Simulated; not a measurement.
# Which axis? Three views of LiPH₂O₄

LiPH₂O₄ in the orthorhombic space group Pna2₁; a = 6.251 Å, b = 7.607 Å and c = 6.861 Å. The picture shows the structure after relaxing cell and atoms with r²SCAN.

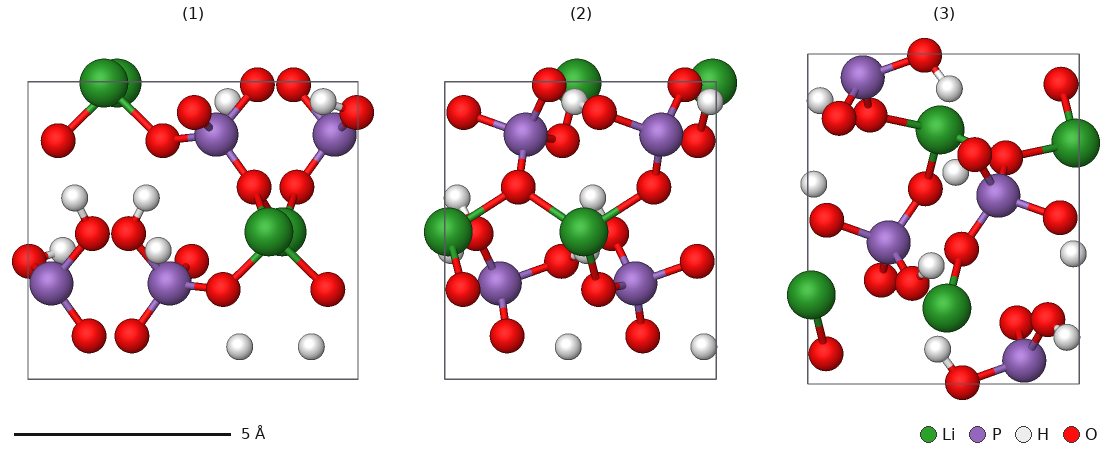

## Exercises

1. Panel (1) looks down which axis?
2. Panel (2) looks down which axis?
3. Panel (3) looks down which axis?

## Answers

1. Down a: its outline is spanned by b and c (7.61 by 6.86 Å), which the scale bar confirms.
2. Down b: its outline is spanned by a and c (6.25 by 6.86 Å), which the scale bar confirms.
3. Down c: its outline is spanned by a and b (6.25 by 7.61 Å), which the scale bar confirms.

The run (cell relaxation, r2SCAN, LiPH2O4, 32 atoms, k-mesh 3×3×3, cutoff 500 eV) took 2.7 min on 4 threads of Arm Neoverse V2, shared host.
